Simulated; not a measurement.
# GaN (P6_3mc): H_i (bond centre, by N), q = +1, part 2 of 2

Aim: the structure, spin and electronic states of H_i (bond centre, by N) in GaN (P6_3mc) with charge +1. The model is a cell of 72 host atoms with 1 H put in.

Plane-wave PAW DFT, r2SCAN; relaxation and single points of a defect supercell at fixed charge in a uniform background.

So far: The structure; Relaxing the atoms, r2SCAN.

**2. Relaxing the atoms, r2SCAN (continued)**

Level of this step: plane-wave PAW DFT, r2SCAN; relaxation of all atoms of a defect supercell at fixed charge in a uniform background; PAW set soft_1.

Step by step:

```csv
step,energy less that of the first step (eV),largest force component (eV/Å)
1,0.0000,31.8077
2,-5.9893,13.8686
3,-8.0832,8.5998
4,-9.1580,2.7448
5,-9.4527,0.7764
6,-9.4759,0.1387
7,-9.4871,0.1295
8,-9.4999,0.6752
9,-9.5218,0.1985
10,-9.5258,0.2131
11,-9.5288,0.6046
12,-9.5420,0.2010
13,-9.3752,1.1985
14,-9.5517,0.0500
15,-9.5577,0.0821
16,-9.5620,0.5441
17,-9.6062,0.3719
18,-9.5620,1.2743
19,-9.6264,0.1707
20,-9.6318,0.0179
21,-9.6318,0.0182
```

Relaxation steps 13, 18 were tried and not accepted.

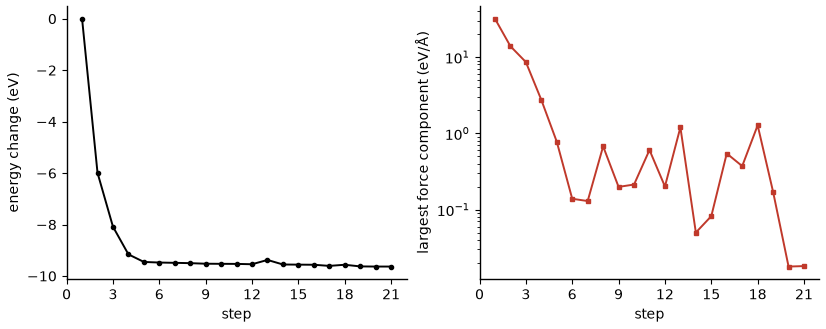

Energy and largest force along the relaxation.

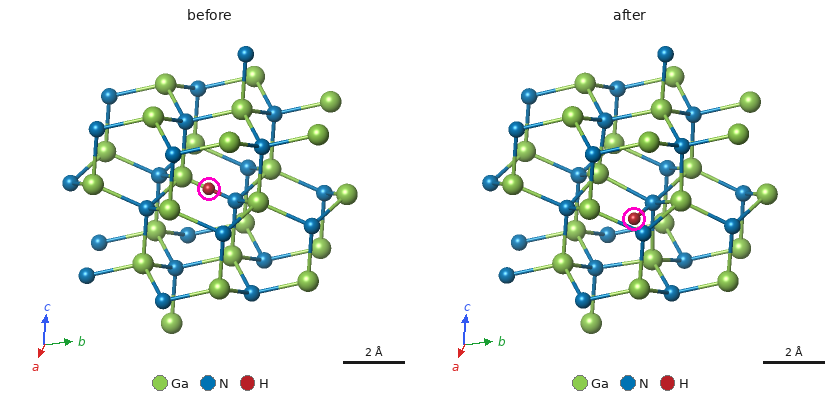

Before and after: the atoms that start within 5 Å of the centre. H73, which moves most, is ringed if it is among them.

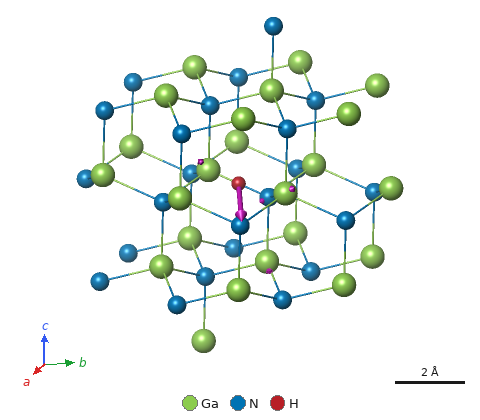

Displacements in the relaxation from the typed sites near the centre, scaled, the mean shift taken out; the longest in the cell stands for 1.21 Å.

The atoms that moved most (Å, from the sites as typed, ahead of the random displacement, the mean shift of all atoms taken out):

```csv
atom,dx,dy,dz,length
H73,0.946,0.353,-0.667,1.210
Ga26,-0.067,-0.134,0.089,0.174
Ga58,0.071,0.105,0.087,0.153
Ga33,-0.054,0.020,-0.140,0.151
N35,0.098,-0.068,-0.035,0.124
Ga34,-0.063,0.023,0.026,0.072
N32,-0.014,-0.021,0.042,0.049
N36,-0.045,0.014,-0.012,0.049
```

The largest force component ends at 0.0182 eV/Å, within the tolerance of 0.02 eV/Å. The energy fell by 9.63 eV, counted from the randomly displaced start.

Neighbours of H73 at the end:

```csv
atom,distance (Å)
N35,1.032
Ga26,2.039
Ga58,2.047
Ga33,2.095
N27,2.305
N59,2.315
Ga50,2.750
N28,2.754
N60,2.764
Ga25,2.793
Ga57,2.801
```

**3. Levels and charges at this geometry**

The relaxed structure is kept and the sampling changed to a 2×2×2 shifted mesh. This run also reports how far each state near the gap is spread.

The sampling is now a 2×2×2 shifted mesh.

Input file qp1.point/input.yaml:

```yaml
crystal:
  checkpoint: "../qp1.relax.run"
  host: checkpoint
total_charge: 1
basis:
  ecutwfc: 500
  xc_grid: 2
hamiltonian:
  xc: r2scan
  pseudopotentials: { kind: paw, paw: { folder: soft_1 } }
kpoints:
  mp_grid: { grid: [2, 2, 2], shift: [0.5, 0.5, 0.5] }
scf:
  occupations: { method: fermi_dirac, width: 0.01 }
  max_iter: 100
output:
  forces: true
  eigenvalues: true
  charged_corrections:
    epsilon: [5.83, 5.83, 6.02]
    static_epsilon: [10.1, 10.1, 11.19]
    defect_position: [0.5, 0.333333, 0.46875]
  eigenstates: { localisation: true }
  populations: true
  band_densities: [{ bands: [v1, v1] }, { bands: [c1, c1] }]
  write_density: true
  write_potential: true
  volumetric_format: npy
checkpoint:
  read: "../qp1.relax.run"
  write: "../qp1.point.run"
  compress: false
  write_wavefunctions: false
  write_every: 100000
```

On the command line:

```console
$ dft run input.yaml --threads 4 --pin off --max-ram 15073MiB --backend cpu --events-out ev --progress --plain --runs-dir out
```

Numbers of over 12 decimals in the logs are rounded to 6 here.

The program printed:

```text
[...]
crystal.checkpoint: the structure is that of <dir>, a `relax` run, at its step 21: its result, under r2scan at a charge of 1 e; 73 atoms read, 0 with a starting moment; crystal.structure_sha256 for this input is
[...]
Crystal: 73 atoms, lattice volume = 818.845 Å³
Basis set: ecut = 500 eV, 20899 PW (Γ), exchange–correlation on 144×144×160 points (8 copies of the dense FFT grid, shifted against one another)
Bands: 397, of which v1, the nominal top of the filled ones, is band 324 counted from 1 (323 counted from 0)
Symmetry: 1 space group operations
[...]
k-points: 4 of 8 (time reversal used)
[...]
SCF iter   7: F=-150375.582631 eV  HF=-150375.582631 eV  |F-HF|=3.54e-8  |Δ(HF+E_count)|=   5.17e-8  Δρ=2.96e-6  dr2=6.12e-8  dr2_τ=9.09e-9  ethr=1.54e-11  ⟨swp⟩=7.8  Hψ=11367  notcnv=0
SCF 1 converged in 7 iterations: F = -150375.582631 eV  dr2 = 6.12e-8
[...]
SCF converged after 7 iterations
Free energy (F): -150375.582631 eV
[...]
Internal energy: -150375.582631 eV  (E = F + TS)
E sigma→0 (E₀):  -150375.582631 eV
Fermi energy:    11.026023 eV
[...]
--- Forces (eV/Å), atoms counted from 1 ---
  atom   1  Ga    -0.01251203    -0.00067745     0.00050649
  atom   2  Ga     0.01074008    -0.00765225     0.00816799
  atom   3  N      0.00338439     0.00928277     0.00263238
  [... 22 atoms left out ...]
  atom  26  Ga     0.01521365     0.00312787     0.01308745
  atom  27  N      0.00342856     0.00072854     0.00055823
  atom  28  N     -0.01050397     0.01233478    -0.00253491
  [... 3 atoms left out ...]
  atom  32  N     -0.00920910     0.01216155    -0.00481559
  atom  33  Ga    -0.00343566     0.00220970     0.00243034
  atom  34  Ga    -0.00810051     0.00149123     0.00378131
  atom  35  N      0.08343923    -0.05177912    -0.03438767
  [... 22 atoms left out ...]
  atom  58  Ga     0.00145579    -0.01311762     0.01148986
  [... 14 atoms left out ...]
  atom  73  H     -0.02475711     0.02163056    -0.01156176
  max |Σ_I F_I| component: 4.72e-3 eV/Å
[...]
F Makov-Payne    = n/a  (the rows are of the electrons' constant alone; dft place-levels tells what screens the charge)
[...]
--- Band table (eV) ---
[...]
[... further k-points left out ...]
--- Löwdin populations: 73 sites ---
  site symbol       q [e]
     0     Ga     12.1342
     1     Ga     12.1359
     2      N      5.8126
  [... 22 atoms left out ...]
    25     Ga     12.1329
    26      N      5.8167
    27      N      5.8145
  [... 3 atoms left out ...]
    31      N      5.8134
    32     Ga     12.1336
    33     Ga     12.0978
    34      N      5.7969
  [... 22 atoms left out ...]
    57     Ga     12.1332
  [... 14 atoms left out ...]
    72      H      0.6936
  spilling = 0.001729 (of n_electrons = 648.000000)
--- Band densities, each state counted as filled ---
  window                                       electrons  max residual (eV)  cut levels
  bands: [v1, v1]                               2.000000             1.6e-9           0
  bands: [c1, c1]                               2.000000             1.5e-4           0
```

Elapsed: 3.2 min, on 4 threads of Arm Neoverse V2, shared host; peak memory 7.2 GiB; 12 min of CPU time.

Under r2SCAN at a 2×2×2 shifted mesh the largest force component on this structure is 0.08 eV/Å.

States next to the filling edge at the first k-point, on the run's own zero (eigenstates.tsv). The participation number counts the atoms that a state is spread over, of 73; bands count from 0.

```csv
spin,band,energy (eV),occupation,participation,largest share on,share
both,318,8.835,2.00,37.0,N71,0.05
both,319,8.860,2.00,40.2,N31,0.05
both,320,8.895,2.00,46.1,N15,0.04
both,321,8.926,2.00,41.3,N31,0.04
both,322,9.140,2.00,45.8,N55,0.03
both,323,9.182,2.00,42.8,N23,0.04
both,324,13.281,0.00,64.3,Ga34,0.04
both,325,13.966,0.00,28.6,Ga34,0.13
both,326,14.102,0.00,61.2,N59,0.03
both,327,14.244,0.00,58.3,Ga34,0.03
both,328,14.418,0.00,68.9,Ga26,0.02
```

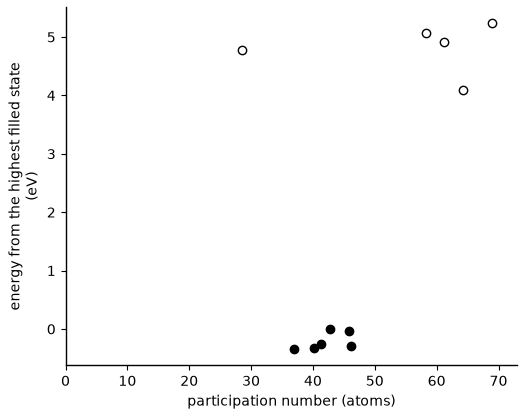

States next to the filling edge at the first k-point: energy against spread. Filled marks are occupied, open marks empty.

Under r2SCAN at the first k-point of a 2×2×2 shifted mesh, the highest filled state is spread over 43 of 73 atoms, and the lowest empty one, 4.10 eV above it, is spread over 64 of 73 atoms.

Löwdin populations of the atoms near the centre, and their excess over far atoms of the same element, which can also hold differences between inequivalent host sites (the log counts sites from 0):

```csv
atom,distance from the centre (Å),electrons,excess
N35,0.93,5.797,-0.016
Ga26,1.13,12.133,-0.005
H73,1.21,0.694,-
N27,2.43,5.817,0.004
N3,2.49,5.813,0.000
N32,2.50,5.813,0.001
Ga34,2.52,12.098,-0.040
Ga33,2.59,12.134,-0.005
```

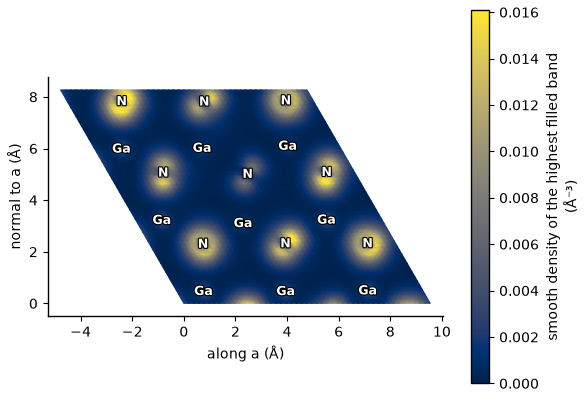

Smooth density of the highest filled band in the ab plane at fractional z = 0.469, through the centre, with atoms of Ga and N within 0.45 Å of it.

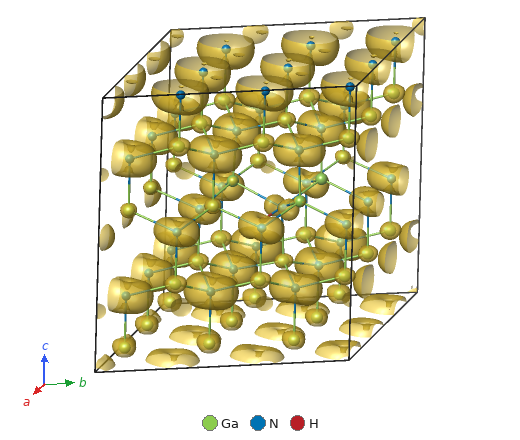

Surface of smooth density of the highest filled band = 0.0052 Å⁻³, which holds about 70 % of the integral of its size.

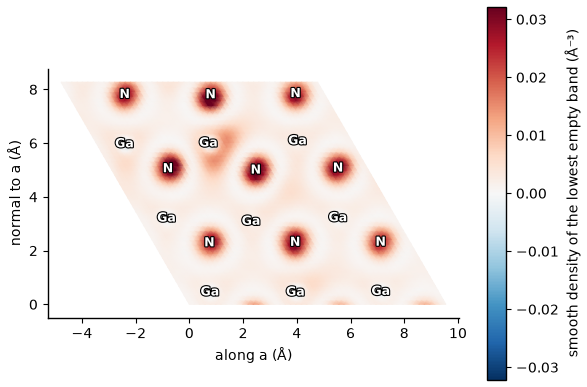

Smooth density of the lowest empty band in the ab plane at fractional z = 0.469, through the centre, with atoms of Ga and N within 0.45 Å of it.

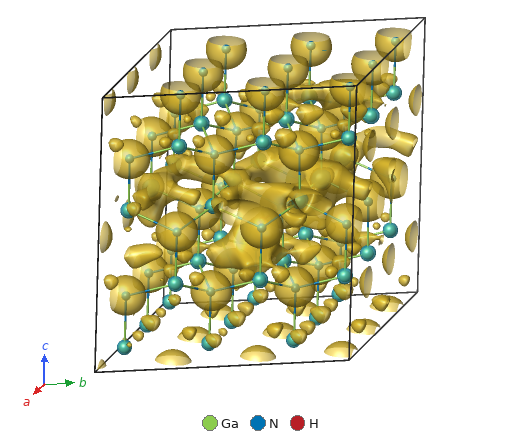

Surfaces of smooth density of the lowest empty band = ±0.0034 Å⁻³, which hold about 50 % of the integral of its size. The two colours are the two signs.

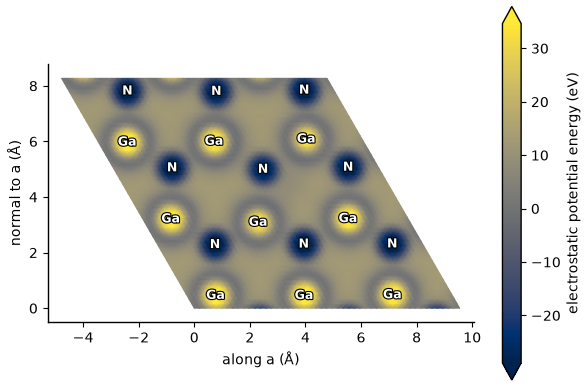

Electrostatic potential energy in the ab plane at fractional z = 0.469, through the centre, with atoms of Ga and N within 0.45 Å of it. With pseudopotentials it is smooth inside the atoms' cores, unlike the true potential.

From the caveats of place-levels on the r2SCAN run of this state at a 2×2×2 shifted mesh, each cut to its opening words:

- charge +1: it parts from the run at its places by a charge that spreads by about 2.9 Å along one vector (1.4 Å or more is wide), by its potential at epsilon [5.83, 5.83, [...]

**4. Results**

| Quantity | Value |
| --- | --- |
| charge | +1 |
| total moment | none, the run has no spin polarisation |
| energy gained in the first finished relaxation of this state as set up | 9.63 eV, from the start as set up |
| largest displacement from the places given at the start | 1.21 Å |
| neighbours of H73 | N 1.03, Ga 2.04, Ga 2.05, Ga 2.09, N 2.31, N 2.31 Å |
| highest filled state at the first k-point | spread over 43 of 73 atoms |
| lowest empty state at the first k-point | 4.10 eV above it, spread over 64 of 73 atoms |

**Reading.** At charge +1 the cell relaxes by 9.63 eV from its start (a figure that depends in part on that start) in its first finished relaxation; after the last one (r2SCAN) atoms stand up to 1.21 Å from the places given at the start; at the first k-point the highest filled state is spread over 43 of 73 atoms and the lowest empty one lies 4.10 eV above it. place-levels (r2SCAN) holds charge +1 at 0 μB, and puts (+1/0) at 3.03 eV (no change of the lowest state) above the valence top, with a gap of 2.35 eV. The energy fell by 9.632 eV from the randomly displaced start; against the sites as typed, H73 ends farthest off, by 1.21 Å, once the mean shift is taken out. H73 ends 1.21 Å from where it was put, so the defect's name tells the start alone. Against a neutral run at the same places, place-levels reads the difference in charge as wide (2.91 Å where it is widest against the cell, wide from 1.43 Å); the carrier so read can be that of either run. What this leaves open: r2SCAN makes the gap too small and tends to spread out bound carriers.

[Logs are printed without paths, hosts, clocks, repeated set-up lines and the standing remarks that a program may print on its own settings, such as how far it seeks lower states.]

[Hosts, paths, dates, database ids (printed as entryN), source tags and the programs' standing remarks are cut or masked in the printed files.]

[A defect's name tells the site on which it was built; relaxed atoms can leave that site.]

[For some hosts the program warned that the k-mesh of the response run may be too coarse for force constants and the static dielectric constant; such warnings are not shown here.]
